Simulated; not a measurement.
## Run report: W, single-point calculation

- system: W (Im-3m, 10 atoms in the cell)
- method: DFT PBEsol, scalar-relativistic, plane waves, PAW, no spin polarisation

The structure derives from an entry of the Crystallography Open Database. It belongs to a series of runs on one base structure; here: bulk in the cell of the (3 1 0) plane. Figures and captions count atoms from 1; the log counts them from 0 in places.

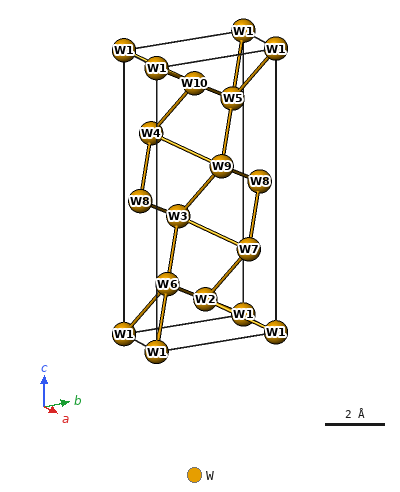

*The input geometry (ball-and-stick view of the cell of the calculation, seen slightly off an axis; atoms are numbered from 1 in the order of the input). An atom can appear more than once, as a periodic image.*

Near neighbours in the periodic cell (some may lie outside the picture): W has 8 W at 2.73 Å.

**Summary**

| quantity | value |
| --- | --- |
| outcome | converged |
| space group (tolerance 0.01 Å) | Im-3m (229) |
| electrons treated | 140 |
| free energy | −102565.6669 eV |
| Fermi energy | 22.722 eV |
| gap on the k-point mesh | none (metallic) |
| pressure | 0.00 GPa |
| largest force (length of the vector) | under 0.001 eV/Å |
| hardware | 4 threads of Intel Xeon (Granite Rapids), 32 GiB of memory available, shared host |
| wall time | 15 s (CPU time 56 s) |
| peak memory | 1.6 GiB |

Spin–orbit coupling is left out, which matters for W.

**Input**
```yaml
crystal:
  lattice:
    - [3.1543475109, 0.0, 0.0]
    - [-1.5771737555, 4.9874613331, 0.0]
    - [0.0, 0.0, 9.9749226662]
  atoms:
    - { symbol: W, position: [0.0, 0.0, 0.0] }
    - { symbol: W, position: [0.3, 0.6, 0.1] }
    - { symbol: W, position: [0.2, 0.4, 0.4] }
    - { symbol: W, position: [0.1, 0.2, 0.7] }
    - { symbol: W, position: [0.4, 0.8, 0.8] }
    - { symbol: W, position: [0.6, 0.2, 0.2] }
    - { symbol: W, position: [0.9, 0.8, 0.3] }
    - { symbol: W, position: [0.5, 1.0, 0.5] }
    - { symbol: W, position: [0.8, 0.6, 0.6] }
    - { symbol: W, position: [0.7, 0.4, 0.9] }
basis:
  ecutwfc: 420
kpoints:
  mp_grid: { grid: [12, 12, 4] }
hamiltonian:
  xc: pbesol
scf:
  occupations: { method: gaussian, width: 0.1 }
output:
  forces: true
  stress: true
  eigenvalues: true
```

Launched with:
```bash
dft run input.yaml --threads 4 --pin off --max-ram 11264MiB --backend cpu --events-out ev --progress --plain --runs-dir out
```

**Output**
```
Engine: dft, x86_64-unknown-linux-gnu
Pseudopotentials: kind: paw
Pseudopotential: W, paw, valence charge 14, recommended cutoff 420 eV (normal), W.paw
Functional definition: PBEsol
  exchange = pbesol_x
  correlation = pbesol_c
Crystal: 10 atoms, lattice volume = 156.927 Å³
Basis set: ecut = 420 eV, 3097 PW (Γ), exchange–correlation on 48×72×144 points (8 copies of the dense FFT grid, shifted against one another)
Bands: 84, of which v1, the nominal top of the filled ones, is band 70 counted from 1 (69 counted from 0)
Symmetry: 40 space group operations
Space group: Im-3m (ITA 229), of the structure as read, at distance tolerance 5.4e-5 Å
k-points: 164 of 576
Non-local potential: W, projectors of the file, l = 0: 3, l = 1: 2, l = 2: 2, l = 3: 1
PAW form: soft (Blöchl's): semilocal exchange-correlation on the pseudo side does not see the compensation charge
PAW frozen core: W, regenerated for the run's functional, and the local potential with it (the file was generated under x = pbe(κ = 0.804, μ = 0.2195149727645171), c = pbe(β = 0.06672455060314922))
PAW one-centre angular grid: W, 590 points (default); XC on 64 Gauss nodes
Initial density: superposition of atomic densities (neutral atoms: chi_scale 0, normalization atom), corrected by the library's trained network
Initial wavefunctions: pseudopotential atomic-orbital guess
Functional: x = pbesol(κ = 0.804, μ = 0.12345679012345678), c = pbesol(β = 0.046)
SCF iter   1: F=—  HF=-102565.666963 eV  |F-HF|=—  |Δ(HF+E_count)|=         —  Δρ=1.98e-3  dr2=1.22e-3  ethr=1.77e-3  ⟨swp⟩=4.2  Hψ=50172  notcnv=0
preconditioner: auto → Kerker (q_TF=auto, 2.677 Å⁻¹)  [metal: Δε(μ)=0.010 eV  Ē_g=5.223 eV  σ=0.100 eV  W_gap=0.05  n_scr=48 (ndim 8)  ℏωp=23.0 eV  f_vac=0.000  D(μ)=4.82/eV (n_scr^D=32)]
SCF iter   2: F=—  HF=-102565.666504 eV  |F-HF|=—  |Δ(HF+E_count)|=   4.59e-4  Δρ=1.13e-3  dr2=4.29e-4  ethr=8.69e-7  ⟨swp⟩=2.0  Hψ=27330  notcnv=0
SCF iter   3: F=—  HF=-102565.667067 eV  |F-HF|=—  |Δ(HF+E_count)|=   5.63e-4  Δρ=9.80e-5  dr2=4.79e-6  ethr=3.06e-7  ⟨swp⟩=2.0  Hψ=18627  notcnv=0
SCF iter   4: F=—  HF=-102565.666889 eV  |F-HF|=—  |Δ(HF+E_count)|=   1.78e-4  Δρ=3.99e-5  dr2=6.72e-7  ethr=3.42e-9  ⟨swp⟩=1.9  Hψ=17724  notcnv=0
iter 5 did not close the SCF: its close was put off for the readings that it lacked (scf_convergence_deferred on its scf_iter line)
SCF iter   5: F=-102565.666889 eV  HF=-102565.666889 eV  |F-HF|=8.59e-10  |Δ(HF+E_count)|=  6.11e-10  Δρ=2.52e-6  dr2=3.78e-9  ethr=4.80e-10  ⟨swp⟩=2.0  Hψ=23960  notcnv=0
SCF iter   6: F=-102565.666889 eV  HF=-102565.666889 eV  |F-HF|=3.06e-10  |Δ(HF+E_count)|=  1.60e-10  Δρ=7.06e-7  dr2=3.87e-10  ethr=2.70e-12  ⟨swp⟩=5.1  Hψ=41516  notcnv=0
SCF 1 converged in 6 iterations: F = -102565.666889 eV  dr2 = 3.87e-10
  greatest PAW one-centre occupation: 1.000 electrons in one spin orbital (limit 2), on the W atom at site 9 (counted from 0), in its partial waves of l = 0
```

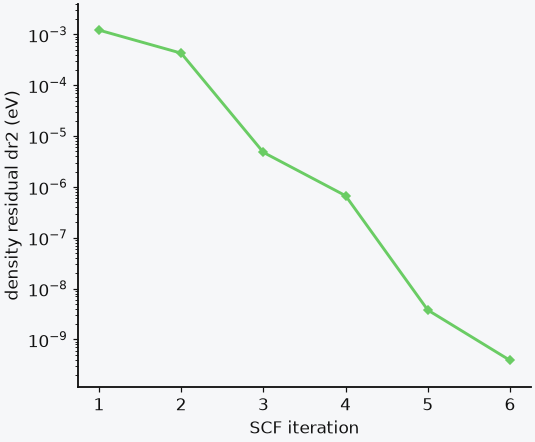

*Convergence of the self-consistent field: density residual dr2 against the SCF iteration.*

The residual falls at every step.

```
SCF converged after 6 iterations
Free energy (F): -102565.666889 eV
Harris-Foulkes:  -102565.666889 eV  (|F-HF|=3.06e-10)
Internal energy: -102565.642756 eV  (E = F + TS)
E sigma→0 (E₀):  -102565.654823 eV
Entropy (-TS):   -0.024132 eV (-2.413 meV/atom)
Fermi energy:    22.722485 eV
--- Per-component energies (eV) ---
  E_band       = -800.918266
  E_kinetic    = 4507.297873
  E_local      = -5940.741342  (includes V_loc(G=0)·N_el)
  E_nonlocal   = 30.047190
  E_hartree    = 2131.509482
  E_xc         = -2654.341348
  E_vxc        = -2389.089927  (∫ρ·V_xc dr)
  E_paw        = -84360.737764  (= ΣΔE_a)
  E_vpaw       = -1271.449148  (= ΣTr[D̂ρ^β])
  E_aug_tail   = -0.000581  (compensation charges beyond the density's cutoff)
  E_ewald      = -16280.894188
  E_core_change = 2.217922  (= ΣΔE_core)
  E_smearing   = -0.024132  (= −TS)
  E_closure    = 0.000000  (closes the sum)
  Σ components = -102565.666889   (vs F -102565.666889, Δ=0.00e0)
--- Forces (eV/Å), atoms counted from 1 ---
  atom   1  W     -0.00000000    -0.00000000     0.00000000
  atom   2  W      0.00000000    -0.00000000     0.00000000
  atom   3  W      0.00000000    -0.00000000     0.00000000
  atom   4  W      0.00000000    -0.00000000    -0.00000000
  atom   5  W     -0.00000000     0.00000000    -0.00000000
  atom   6  W      0.00000000     0.00000000    -0.00000000
  atom   7  W      0.00000000     0.00000000     0.00000000
  atom   8  W     -0.00000000     0.00000000     0.00000000
  atom   9  W      0.00000000     0.00000000    -0.00000000
  atom  10  W      0.00000000     0.00000000    -0.00000000
  max |Σ_I F_I| component: 1.96e-25 eV/Å
--- Stress (GPa, compression-positive) ---
        0.136368       0.000000       0.000000
        0.000000      -0.069757      -0.078657
        0.000000      -0.078656      -0.072972
  P = ⅓ Tr σ = -0.0021 GPa (-0.021 kbar)
--- Band table (eV; the first three rows and the last of 164) ---
  k-point 0: bands = ["-51.3645", "-51.3036", "-51.3036", "-51.2227", "-51.1990", "-51.1990", "-51.1990", "-51.1990", "-51.1654", "-51.1654", "-16.2795", "-16.0432", "-16.0432", "-16.0420", "-16.0420", "-15.9370", "-15.9370", "-15.6634", "-15.6634", "-15.5791", "-15.5791", "-15.5102", "-15.5102", "-15.5102", "-15.5102", "-15.4296", "-15.4296", "-15.3738", "-15.2891", "-15.2891", "-15.2879", "-15.2879", "-15.1387", "-15.1387", "-15.0478", "-15.0478", "-14.9476", "-14.9395", "-14.9391", "-14.9383", "13.0100", "15.1807", "15.1807", "16.3548", "17.7628", "17.7628", "17.7630", "17.7630", "17.9399", "17.9399", "18.2434", "18.2434", "19.0781", "19.5718", "19.5718", "19.5724", "19.5724", "20.8999", "20.8999", "21.0816", "21.0816", "21.1317", "21.1317", "21.1324", "21.1324", "21.4444", "21.4449", "21.4453", "22.9413", "22.9413", "22.9880", "22.9880", "22.9885", "22.9885", "23.1251", "23.1251", "23.2417", "23.2417", "23.4538", "23.5388", "23.5388", "24.8604", "24.9537", "24.9547"]
  k-point 1: bands = ["-51.3602", "-51.3283", "-51.2760", "-51.2215", "-51.2210", "-51.2085", "-51.1886", "-51.1817", "-51.1704", "-51.1651", "-16.2624", "-16.1366", "-16.0887", "-16.0276", "-15.9456", "-15.9402", "-15.8426", "-15.6584", "-15.6467", "-15.6381", "-15.6240", "-15.5802", "-15.5641", "-15.5011", "-15.4575", "-15.4406", "-15.4248", "-15.3841", "-15.3552", "-15.2410", "-15.2320", "-15.2229", "-15.1515", "-15.1013", "-15.0570", "-15.0024", "-14.9768", "-14.9718", "-14.9529", "-14.9458", "13.1644", "14.3110", "16.1045", "16.4681", "17.2629", "17.5032", "17.8035", "17.8297", "18.1032", "18.1093", "18.1416", "18.5542", "18.8207", "19.2125", "19.3340", "19.8306", "20.2600", "20.5575", "20.7064", "20.7922", "20.8911", "21.0690", "21.2767", "21.3921", "21.4275", "21.5072", "21.5527", "22.1706", "22.4038", "22.6061", "22.7536", "22.7799", "22.8368", "22.9763", "23.1103", "23.1371", "23.4074", "23.5002", "23.6676", "23.7024", "24.0173", "24.6160", "24.7393", "25.0136"]
  k-point 2: bands = ["-51.3478", "-51.3478", "-51.2479", "-51.2479", "-51.2161", "-51.2161", "-51.1786", "-51.1786", "-51.1703", "-51.1703", "-16.2129", "-16.2129", "-16.0819", "-16.0819", "-15.8506", "-15.8506", "-15.8018", "-15.8018", "-15.6305", "-15.6305", "-15.6119", "-15.6119", "-15.5822", "-15.5822", "-15.4259", "-15.4259", "-15.4134", "-15.4134", "-15.3298", "-15.3298", "-15.1604", "-15.1604", "-15.0826", "-15.0826", "-15.0421", "-15.0421", "-14.9934", "-14.9934", "-14.9676", "-14.9676", "13.6128", "13.6128", "16.7906", "16.7906", "16.9288", "16.9288", "17.7927", "17.7927", "18.1926", "18.1926", "18.3430", "18.3430", "18.9712", "18.9712", "19.6111", "19.6111", "20.2308", "20.2308", "20.7816", "20.7816", "21.2513", "21.2513", "21.3746", "21.3746", "21.6999", "21.6999", "21.8751", "21.8751", "22.0066", "22.0066", "22.8229", "22.8229", "22.9229", "22.9229", "23.2146", "23.2146", "23.3665", "23.3665", "24.0346", "24.0346", "24.1850", "24.1850", "25.0466", "25.0466"]
  k-point 163: bands = ["-51.2302", "-51.2302", "-51.2244", "-51.2244", "-51.2227", "-51.2227", "-51.2209", "-51.2209", "-51.2153", "-51.2153", "-16.2007", "-16.2007", "-16.1865", "-16.1865", "-16.0398", "-16.0398", "-15.9253", "-15.9253", "-15.8785", "-15.8785", "-15.5727", "-15.5727", "-15.5101", "-15.5101", "-15.4266", "-15.4266", "-15.4053", "-15.4053", "-15.3870", "-15.3870", "-15.2976", "-15.2976", "-15.2121", "-15.2121", "-15.0813", "-15.0813", "-15.0224", "-15.0224", "-15.0052", "-15.0052", "16.6870", "16.6870", "16.9344", "16.9344", "17.4202", "17.4202", "17.8112", "17.8112", "18.7473", "18.7473", "19.0809", "19.0809", "19.2862", "19.2862", "19.4135", "19.4135", "19.4366", "19.4366", "19.7877", "19.7877", "20.4818", "20.4818", "20.6701", "20.6701", "21.0273", "21.0273", "21.8669", "21.8669", "22.4605", "22.4605", "22.9541", "22.9541", "24.4563", "24.4563", "24.5412", "24.5412", "25.0218", "25.0218", "25.5756", "25.5756", "25.7395", "25.7395", "25.8348", "25.8348"]
```

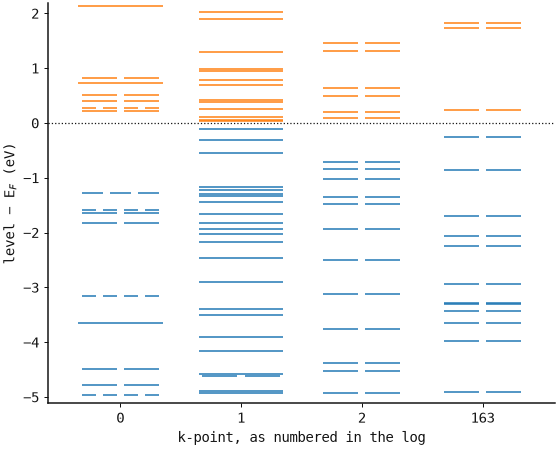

*Kohn–Sham levels near the Fermi level (dotted) at the few k-points that the log prints; levels within 0.02 eV of each other stand side by side.*

The system is metallic on the full mesh.
